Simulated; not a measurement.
# C2H7FNSn (doublet): geometry optimisation

Where does this start of C2H7FNSn (doublet) end when it is relaxed?

Method: UKS PBE0/def2-SVP; program: unnamed code, Gaussian basis.

## (1) Starting geometry

12 atoms, charge 0, spin multiplicity 2.

Atoms are counted from 1 here; the program's logs count them from 0.

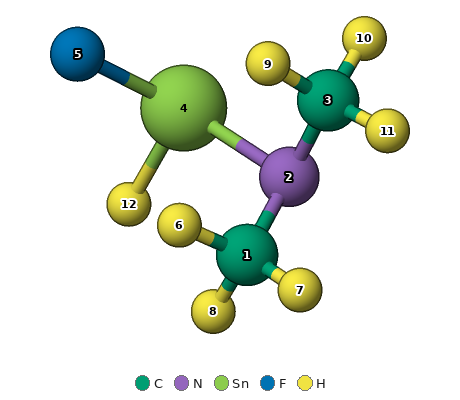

Start geometry, drawn with carbon teal, nitrogen purple, tin green, fluorine blue, hydrogen yellow; atoms are numbered from 1 in the order of the file.

The start is a generated structure. Sticks and bond lists go by distance. No spin-orbit coupling is included. Elements past krypton take def2 core potentials.

## (2) The run

Input file in.yaml:

```yaml
crystal:
  periodic: [false, false, false]
  atoms:
    - {symbol: C, position_ang: [-0.922700, -0.830600, 0.396800]}
    - {symbol: N, position_ang: [0.159300, -0.477400, -0.489400]}
    - {symbol: C, position_ang: [1.370000, -0.422000, 0.276500]}
    - {symbol: Sn, position_ang: [-0.081600, 1.398900, -1.344200]}
    - {symbol: F, position_ang: [-0.247400, 2.725300, 0.041300]}
    - {symbol: H, position_ang: [-1.087000, -0.004200, 1.182700]}
    - {symbol: H, position_ang: [-0.805300, -1.782200, 0.855800]}
    - {symbol: H, position_ang: [-1.866300, -0.806200, -0.221700]}
    - {symbol: H, position_ang: [1.350600, 0.367300, 1.130000]}
    - {symbol: H, position_ang: [2.257800, -0.186300, -0.357200]}
    - {symbol: H, position_ang: [1.594500, -1.412800, 0.774900]}
    - {symbol: H, position_ang: [-1.645100, 1.375000, -2.211300]}
basis:
  gaussian: {orbitals: def2-SVP}
magnetization: {spin_polarized: true, initial_magnetization: 1}
hamiltonian: {xc: pbe0}
relax: {f_tol: 0.01, max_steps: 150}
```

Started as:

```sh
$ dft run in.yaml --threads 1 --pin off --events-out ev --progress --plain --max-ram 16896MiB --backend cuda --devices 0, --max-vram 18GiB
```

Output (excerpt; [...] marks lines left out):

```text
Functional definition: PBE0
  name "PBE0"
  cite "Adamo & Barone, J. Chem. Phys. 110, 6158 (1999) doi:10.1063/1.478522"
  cite "Perdew, Burke & Ernzerhof, Phys. Rev. Lett. 77, 3865 (1996) doi:10.1103/PhysRevLett.77.3865"
  parent pbe
[...]
1392 factors; integrals over basis functions are off by at most 3.0e-4 eV
[...]
mean field -12213.65257603 eV, -448.8434534579 hartree, gradient 1.9e-5 eV, S^2 0.753076; 0 other end points of the search recorded, 0 dependent functions left out
[...]
reference -12213.65260583 eV, -448.8434545532 hartree; 29, 28 occupied and 88, 89 virtual orbitals, 1392 factors
relax step   1: F+E_penalty+E_count = -12213.65257603 eV  Δ(F+E_penalty+E_count) = +0.000e0 eV  max|allowed force component| = 3.151e0 eV/Å  Δτ_max = 0.0000 Å  (33 SCF iters, accepted)
[...]
relax step   7: F+E_penalty+E_count = -12214.03524718 eV  Δ(F+E_penalty+E_count) = +8.932e-4 eV  max|allowed force component| = 3.734e-1 eV/Å  Δτ_max = 0.1951 Å  (36 SCF iters, rejected (line search))
[...]
relax step  13: F+E_penalty+E_count = -12214.10538915 eV  Δ(F+E_penalty+E_count) = -3.629e-2 eV  max|allowed force component| = 6.775e-1 eV/Å  Δτ_max = 0.1943 Å  (37 SCF iters, accepted)
[...]
relax step  19: F+E_penalty+E_count = -12214.36323471 eV  Δ(F+E_penalty+E_count) = -3.316e-2 eV  max|allowed force component| = 2.794e-1 eV/Å  Δτ_max = 0.1907 Å  (37 SCF iters, accepted)
[...]
1392 factors; integrals over basis functions are off by at most 3.6e-4 eV
[...]
mean field -12214.40275422 eV, -448.8710219980 hartree, gradient 9.0e-5 eV, S^2 0.761419; 1 other end points of the search recorded, 0 dependent functions left out
[...]
reference -12214.40278408 eV, -448.8710230955 hartree; 29, 28 occupied and 88, 89 virtual orbitals, 1392 factors
Total energy: -12214.40278408 eV, -448.8710230955 hartree
Atom 0 at    -0.973472    -1.080955     0.395187 Å, force     0.001051     0.004544     0.000596 eV/Å
Atom 1 at    -0.108423    -0.013020    -0.010518 Å, force    -0.001867    -0.002636    -0.003172 eV/Å
Atom 2 at     1.226260    -0.065259     0.516406 Å, force     0.003391    -0.003594    -0.001641 eV/Å
Atom 3 at    -0.461681     1.088191    -1.782467 Å, force     0.001156     0.000175     0.003656 eV/Å
Atom 4 at     1.086492     2.274078    -1.481548 Å, force    -0.000830     0.000407    -0.000269 eV/Å
Atom 5 at    -1.094404    -1.074319     1.495693 Å, force     0.000358     0.001759    -0.001106 eV/Å
Atom 6 at    -0.581363    -2.081612     0.124148 Å, force     0.000785    -0.003012    -0.002170 eV/Å
Atom 7 at    -1.973995    -0.971125    -0.051689 Å, force    -0.001591    -0.001594     0.001518 eV/Å
Atom 8 at     1.195395     0.011496     1.620588 Å, force     0.000302     0.002009     0.000969 eV/Å
Atom 9 at     1.810451     0.778010     0.121711 Å, force    -0.000907     0.001999     0.000533 eV/Å
Atom 10 at     1.744974    -1.014850     0.275088 Å, force    -0.002525    -0.000015     0.001565 eV/Å
Atom 11 at    -1.793434     2.094164    -1.188398 Å, force     0.000677    -0.000042    -0.000479 eV/Å
Dipole moment:    -0.288975    -0.674351     0.225852 e Å
```

It took 2.1 min on 1 × NVIDIA H100 80GB HBM3 with 1 thread of AMD EPYC 7R13 (Zen 3), shared host; peak host memory 0.89 GiB.

Step by step:

| step | energy from step 1 (eV) | largest force component (eV/Å) |
| --- | --- | --- |
| 1 | 0.0000 | 3.1509 |
| 2 | -0.2808 | 1.2032 |
| 3 | -0.3514 | 0.2108 |
| 4 | -0.3658 | 0.2118 |
| 5 | -0.3815 | 0.1165 |
| 6 | -0.3836 | 0.1929 |
| 7 | -0.3827 | 0.3734 |
| 8 | -0.3930 | 0.0336 |
| 9 | -0.3959 | 0.0527 |
| 10 | -0.3987 | 0.1130 |
| 11 | -0.4036 | 0.3062 |
| 12 | -0.4165 | 0.5668 |
| 13 | -0.4528 | 0.6775 |
| 14 | -0.5203 | 0.5800 |
| 15 | -0.5459 | 0.4724 |
| 16 | -0.6085 | 0.3212 |
| 17 | -0.6455 | 0.3710 |
| 18 | -0.6775 | 0.4267 |
| 19 | -0.7107 | 0.2794 |
| 20 | -0.7354 | 0.2298 |
| 21 | -0.7449 | 0.2164 |
| 22 | -0.7486 | 0.0858 |
| 23 | -0.7496 | 0.0558 |
| 24 | -0.7501 | 0.0230 |
| 25 | -0.7502 | 0.0045 |

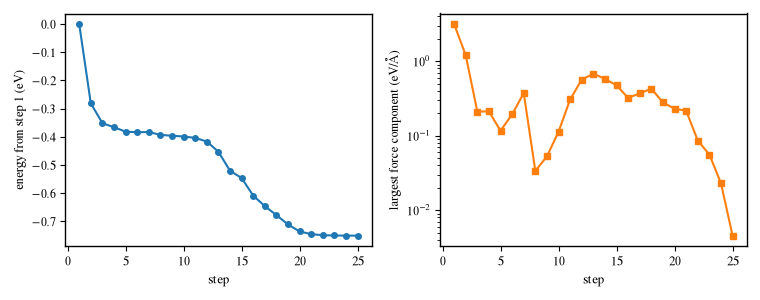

Energy and largest force along the relaxation.

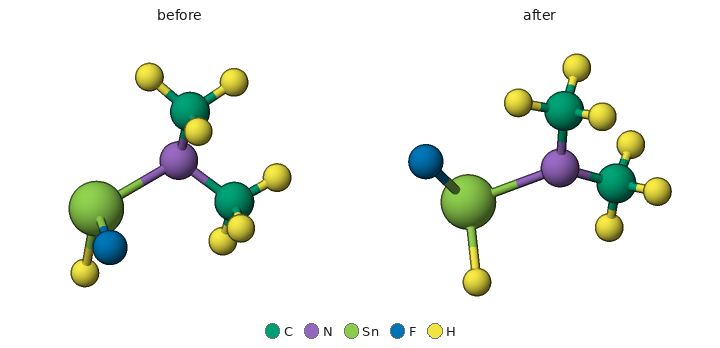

The geometry before (left) and after (right).

Close pairs (by a distance rule), those that changed most:

| bond | before (Å) | after (Å) | change (Å) |
| --- | --- | --- | --- |
| C3–H9 | 1.163 | 1.107 | -0.055 |
| Sn4–F5 | 1.925 | 1.973 | +0.048 |
| C1–H7 | 1.063 | 1.108 | +0.045 |
| C1–H6 | 1.152 | 1.107 | -0.045 |
| N2–Sn4 | 2.076 | 2.116 | +0.040 |
| C1–H8 | 1.129 | 1.101 | -0.027 |
| C3–H11 | 1.132 | 1.109 | -0.023 |
| C3–H10 | 1.116 | 1.099 | -0.017 |

Mulliken charges at the end point, from the report:

| atom | value (e) |
| --- | --- |
| C1 | 0.06 |
| N2 | -0.51 |
| C3 | 0.04 |
| Sn4 | 0.64 |
| F5 | -0.47 |
| H6 | 0.06 |
| H7 | 0.05 |
| H8 | 0.05 |
| H9 | 0.05 |
| H10 | 0.08 |
| H11 | 0.05 |
| H12 | -0.11 |

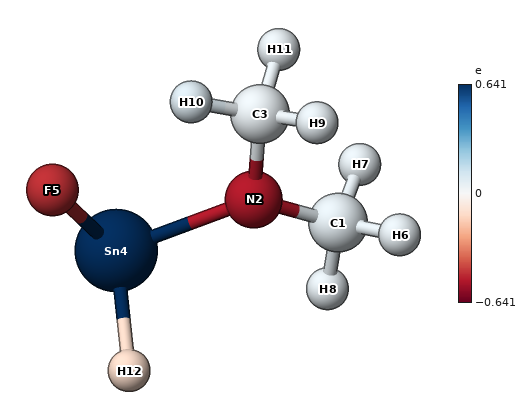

Mulliken charges at the end point, from the report, as colours on the atoms.

At the end: Bond lengths: C1–N2 1.433 Å, C1–H6 1.107 Å, C1–H7 1.108 Å, C1–H8 1.101 Å, N2–C3 1.436 Å, N2–Sn4 2.116 Å, C3–H9 1.107 Å, C3–H10 1.099 Å, C3–H11 1.109 Å, Sn4–F5 1.973 Å, Sn4–H12 1.772 Å. Angles: N2–C1–H6 110.1°, N2–C1–H7 113.0°, N2–C1–H8 111.1°, H6–C1–H7 106.7°, H6–C1–H8 107.7°, H7–C1–H8 108.2°, C1–N2–C3 115.5°, C1–N2–Sn4 121.6°, C3–N2–Sn4 118.8°, N2–C3–H9 109.7°, N2–C3–H10 109.5°, N2–C3–H11 112.7°, H9–C3–H10 108.6°, H9–C3–H11 106.8°, H10–C3–H11 109.3°, N2–Sn4–F5 93.1°, N2–Sn4–H12 98.1°, F5–Sn4–H12 101.4°.

## (3) What came out

| quantity | value |
| --- | --- |
| steps | 25 |
| energy gained | 0.750 eV |
| shift from the start (rms) | 0.961 Å |
| total energy | -12214.4028 eV |
| dipole moment | 3.69 D |
| ⟨S²⟩ | 0.761 |

**Reading.** The bonds of the start are those of the end. C3–H9 went from 1.163 to 1.107 Å. No vibrations were run, so this is a stationary point, not a proven minimum, and this spin need not be the ground state's.
